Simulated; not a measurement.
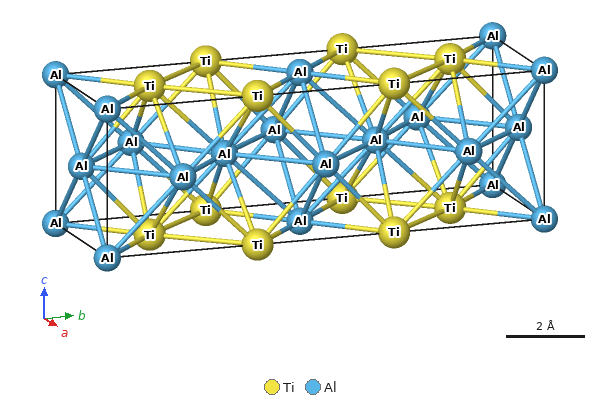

*The structure as given in the input (ball-and-stick view of the cell 2 times as large as that of the calculation, set on its symmetry axes, seen slightly off an axis).*

Near neighbours in the crystal (not all of them lie inside the picture): Ti has 10 Al at 2.71 to 2.86 Å and 2 Ti at 2.99 Å; Al has 8 Al at 2.78 to 2.88 Å and 4 Ti at 2.71 to 2.74 Å; Al has 6 Al at 2.69 to 2.88 Å and 6 Ti at 2.79 to 2.86 Å.

**Single-point calculation, with input and output: TiAl2**

TiAl2 (Cmmm, 6 atoms in the cell), computed with DFT, PBEsol, plane waves, PAW, no spin polarisation.

The structure derives from an entry of the Crystallography Open Database.

## The input
```yaml
crystal:
  lattice:
    - [1.9503339399, -6.0262766716, 0.0]
    - [1.9503339399, 6.0262766716, 0.0]
    - [0.0, 0.0, 3.9724249773]
  atoms:
    - { symbol: Ti, position: [0.6562199823, 0.3437800177, 0.0] }
    - { symbol: Ti, position: [0.3437800177, 0.6562199823, 0.0] }
    - { symbol: Al, position: [0.0, 0.0, 0.0] }
    - { symbol: Al, position: [0.8270962382, 0.1729037618, 0.5] }
    - { symbol: Al, position: [0.1729037618, 0.8270962382, 0.5] }
    - { symbol: Al, position: [0.5, 0.5, 0.5] }
basis:
  ecutwfc: 420
  xc_grid: 2
kpoints:
  mp_grid: { grid: [10, 10, 10] }
hamiltonian:
  xc: pbesol
scf:
  occupations: { method: gaussian, width: 0.1 }
output:
  forces: true
  eigenvalues: true
  stress: true
```

Run on 1 thread of Intel Xeon (Granite Rapids), 32 GiB of memory available, shared host.

Command:
```bash
dft run input.yaml --threads 1 --pin off --max-ram 2560MiB --backend cpu --events-out ev --progress --plain --runs-dir out
```

## Log
```
Engine: dft, x86_64-unknown-linux-gnu
Pseudopotentials: kind: paw
Pseudopotential: Ti, paw, valence charge 12, recommended cutoff 420 eV (normal), Ti.paw
Pseudopotential: Al, paw, valence charge 3, recommended cutoff 420 eV (normal), Al.paw
Functional definition: PBEsol
  exchange = pbesol_x
  correlation = pbesol_c
Crystal: 6 atoms, lattice volume = 93.378 Å³
Basis set: ecut = 420 eV, 1843 PW (Γ), exchange–correlation on 90×90×54 points (8 copies of the dense FFT grid, shifted against one another)
Bands: 24, of which v1, the nominal top of the filled ones, is band 18 counted from 1 (17 counted from 0)
Symmetry: 8 space group operations
Space group: Cmmm (ITA 65), of the structure as read, at distance tolerance 4.5e-5 Å
k-points: 186 of 1000
Non-local potential: Ti, projectors of the file, l = 0: 3, l = 1: 2, l = 2: 3, l = 3: 1
Non-local potential: Al, projectors of the file, l = 0: 2, l = 1: 2, l = 2: 1
PAW form: soft (Blöchl's): semilocal exchange-correlation on the pseudo side does not see the compensation charge
PAW frozen core: Ti, regenerated for the run's functional, and the local potential with it (the file was generated under x = pbe(κ = 0.804, μ = 0.2195149727645171), c = pbe(β = 0.06672455060314922))
PAW frozen core: Al, regenerated for the run's functional, and the local potential with it (the file was generated under x = pbe(κ = 0.804, μ = 0.2195149727645171), c = pbe(β = 0.06672455060314922))
PAW one-centre angular grid: Ti, 590 points (default); XC on 64 Gauss nodes
PAW one-centre angular grid: Al, 110 points (default); XC on 64 Gauss nodes
Initial density: superposition of atomic densities (neutral atoms: chi_scale 0, normalization atom), corrected by the library's trained network
Initial wavefunctions: pseudopotential atomic-orbital guess
Functional: x = pbesol(κ = 0.804, μ = 0.12345679012345678), c = pbesol(β = 0.046)
SCF iter   1: F=—  HF=-7048.604201 eV  |F-HF|=—  |Δ(HF+E_count)|=         —  Δρ=3.89e-3  dr2=1.17e-2  ethr=1.77e-3  ⟨swp⟩=6.1  Hψ=22541  notcnv=0
preconditioner: auto → Kerker (q_TF=auto, 2.328 Å⁻¹)  [metal: Δε(μ)=0.004 eV  Ē_g=4.813 eV  σ=0.100 eV  W_gap=0.02  n_scr=26 (ndim 8)  ℏωp=17.2 eV  f_vac=0.000  D(μ)=2.60/eV (n_scr^D=14)]
SCF iter   2: F=—  HF=-7048.601363 eV  |F-HF|=—  |Δ(HF+E_count)|=   2.84e-3  Δρ=1.93e-3  dr2=4.00e-3  ethr=3.26e-5  ⟨swp⟩=1.8  Hψ=8044  notcnv=0
SCF iter   3: F=—  HF=-7048.600423 eV  |F-HF|=—  |Δ(HF+E_count)|=   9.40e-4  Δρ=3.67e-4  dr2=2.20e-4  ethr=1.11e-5  ⟨swp⟩=2.5  Hψ=6497  notcnv=0
SCF iter   4: F=—  HF=-7048.600371 eV  |F-HF|=—  |Δ(HF+E_count)|=   5.25e-5  Δρ=5.46e-5  dr2=3.19e-6  ethr=6.10e-7  ⟨swp⟩=2.0  Hψ=5977  notcnv=0
SCF iter   5: F=—  HF=-7048.600446 eV  |F-HF|=—  |Δ(HF+E_count)|=   7.58e-5  Δρ=1.60e-5  dr2=2.47e-7  ethr=8.87e-9  ⟨swp⟩=2.0  Hψ=5992  notcnv=0  defer=1
SCF iter   6: F=-7048.600446 eV  HF=-7048.600446 eV  |F-HF|=7.21e-9  |Δ(HF+E_count)|=   4.60e-8  Δρ=3.02e-6  dr2=1.13e-8  ethr=2.78e-10  ⟨swp⟩=7.6  Hψ=17371  notcnv=0
SCF 1 converged in 6 iterations: F = -7048.600446 eV  dr2 = 1.13e-8
  greatest PAW one-centre occupation: 0.999 electrons in one spin orbital (limit 2), on the Ti atom at site 1 (counted from 0), in its partial waves of l = 0
```

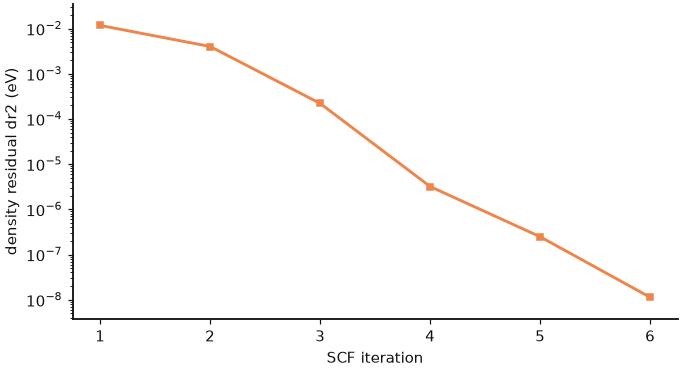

*Convergence of the self-consistent field: density residual dr2 against the SCF iteration.*

The residual falls at every step.

```
SCF converged after 6 iterations
Free energy (F): -7048.600446 eV
Harris-Foulkes:  -7048.600446 eV  (|F-HF|=7.21e-9)
Internal energy: -7048.587262 eV  (E = F + TS)
E sigma→0 (E₀):  -7048.593854 eV
Entropy (-TS):   -0.013185 eV (-2.197 meV/atom)
Fermi energy:    10.469425 eV
--- Per-component energies (eV) ---
  E_band       = -311.107158
  E_kinetic    = 642.603969
  E_local      = -2323.264077  (includes V_loc(G=0)·N_el)
  E_nonlocal   = 62.608713
  E_hartree    = 1014.109436
  E_xc         = -353.917927
  E_vxc        = -363.403196  (∫ρ·V_xc dr)
  E_paw        = -3865.917699  (= ΣΔE_a)
  E_vpaw       = -357.867830  (= ΣTr[D̂ρ^β])
  E_aug_tail   = 0.000222  (compensation charges beyond the density's cutoff)
  E_ewald      = -2225.165224
  E_core_change = 0.355325  (= ΣΔE_core)
  E_smearing   = -0.013185  (= −TS)
  E_closure    = -0.000000  (closes the sum)
  Σ components = -7048.600446   (vs F -7048.600446, Δ=0.00e0)
--- Forces (eV/Å), atoms counted from 1 ---
  atom   1  Ti     0.00000000    -0.00092107     0.00000000
  atom   2  Ti     0.00000000     0.00092107     0.00000000
  atom   3  Al    -0.00000000     0.00000000     0.00000000
  atom   4  Al     0.00000000    -0.00061849     0.00000000
  atom   5  Al     0.00000000     0.00061849     0.00000000
  atom   6  Al    -0.00000000     0.00000000     0.00000000
  max |Σ_I F_I| component: 2.17e-19 eV/Å
--- Stress (GPa, compression-positive) ---
        0.000669       0.000000       0.000000
        0.000000       0.005782       0.000000
        0.000000       0.000000      -0.007566
  P = ⅓ Tr σ = -0.0004 GPa (-0.004 kbar)
--- Band table (eV; the first three rows and the last of 186) ---
  k-point 0: bands = ["-45.9360", "-45.9048", "-22.4032", "-22.3687", "-22.3686", "-22.3479", "-22.2466", "-22.2010", "0.3553", "4.3940", "4.4798", "8.2303", "8.6109", "8.7267", "8.8549", "9.7531", "9.9311", "9.9694", "10.8441", "11.0397", "11.3342", "11.4768", "11.5263", "13.4674"]
  k-point 1: bands = ["-45.9359", "-45.9047", "-22.4052", "-22.3703", "-22.3683", "-22.3477", "-22.2465", "-22.2009", "0.4523", "4.4403", "4.5698", "7.3741", "8.7125", "8.9013", "8.9023", "9.7447", "9.8195", "10.2834", "10.5811", "10.9238", "11.3632", "11.5700", "11.8458", "13.6085"]
  k-point 2: bands = ["-45.9357", "-45.9046", "-22.4106", "-22.3746", "-22.3676", "-22.3474", "-22.2462", "-22.2006", "0.7394", "4.5592", "4.8348", "6.2079", "8.5717", "8.7433", "9.0395", "9.5097", "9.8995", "10.4653", "10.7628", "10.7936", "11.0870", "11.6584", "12.6737", "13.2994"]
  k-point 185: bands = ["-45.9343", "-45.9049", "-22.4222", "-22.3879", "-22.3489", "-22.3477", "-22.2442", "-22.2173", "2.8169", "3.4544", "3.7216", "5.5816", "8.2909", "8.3604", "8.4839", "9.6245", "10.5407", "11.2989", "11.4204", "11.8330", "11.9598", "12.2256", "12.2305", "12.6558"]
```

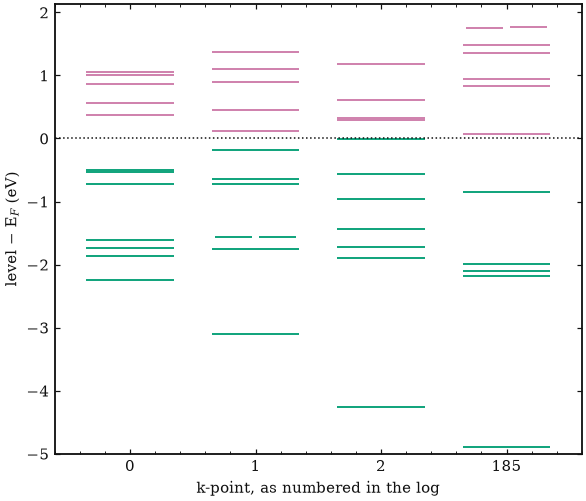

*Kohn–Sham levels near the Fermi level (dotted) at the few k-points that the log prints; levels within 0.02 eV of each other stand side by side.*

The system is metallic on the full mesh.

## Results in brief

| quantity | value |
| --- | --- |
| outcome | converged |
| space group (tolerance 0.01 Å) | Cmmm (65) |
| electrons treated | 36 |
| free energy | −7048.6004 eV |
| Fermi energy | 10.469 eV |
| gap on the k-point mesh | none (metallic) |
| pressure | 0.00 GPa |
| largest force (length of the vector) | 0.001 eV/Å |
| wall time | 11 s |
| peak memory | 0.66 GiB |

## Remarks

Settings chosen away from the usual ones: basis.xc_grid set to 2.
